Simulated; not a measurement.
# Relaxation around an S vacancy in MgS

An S vacancy in MgS, a crystal with space group Fm3̄m: charge state +1, in a supercell of 53 atoms whose total spin moment was set to 1 μB. The atoms were relaxed with r²SCAN.

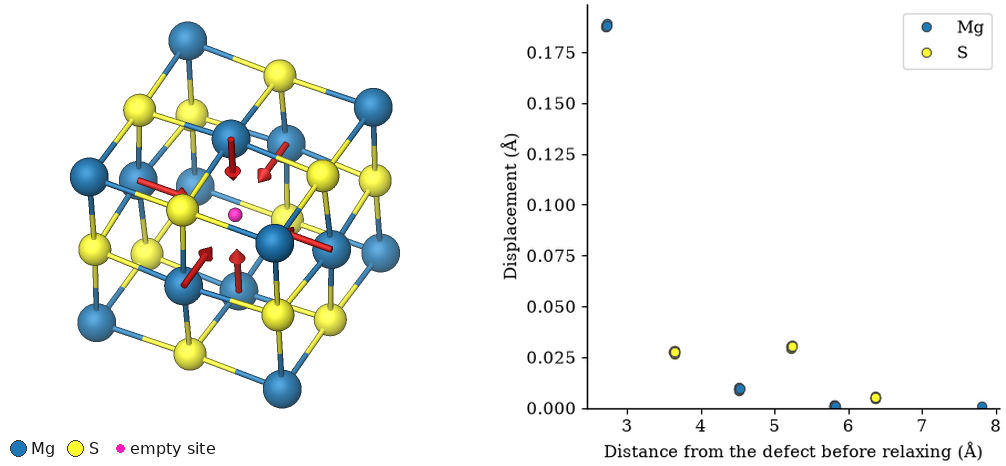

Left: the surroundings of the defect before relaxing, with arrows 8 times as long as the displacements. Right: how far each atom moves.

The nearest neighbours of the empty site are six Mg. Their distance from it shrinks from 2.72 to 2.53 Å on average. The largest displacement is 0.19 Å; beyond 5.5 Å, half the shortest distance between a defect and its periodic image, no atom moves by more than 0.01 Å.

The run (relaxation of atoms, from a saved state, r2SCAN, spin-polarised, Mg27S26, 53 atoms, charge +1, k-mesh 1×1×1, cutoff 500 eV) took 68 s on 4 threads of Intel Xeon 6975P-C (Granite Rapids), shared host. The earlier runs whose files it reads are not counted.
